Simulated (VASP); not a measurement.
# Structure of DyN

DyN, cubic, space group Fm3̄m (No. 225), with a = 4.796 Å. The picture shows the structure after relaxing cell and atoms with LDA+U in VASP.

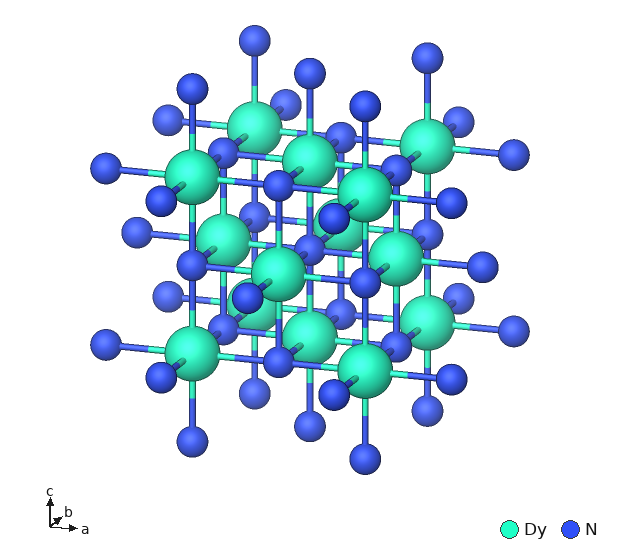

Atoms beyond the cell are drawn where they complete the neighbours of those inside.

Each Dy has six N neighbours, 2.40 Å away, at the corners of a regular octahedron. The DyN₆ octahedra share edges and corners with one another. Each N is bound to six Dy. The bonds link all atoms into one three-dimensional net.

The conventional cell holds 4 formula units in 110.3 Å³, which makes a density of 10.63 g/cm³. The relaxed cell's volume is 6.5 % smaller than the measured one.

The run (VASP, cell relaxation, LDA+U, spin-polarised, DyN, 4 atoms, k-mesh 7×7×5, cutoff 520 eV) took 10 min on 4 MPI ranks of Intel Xeon Platinum 8259CL at 2.50GHz (Skylake/Cascade Lake), shared host.
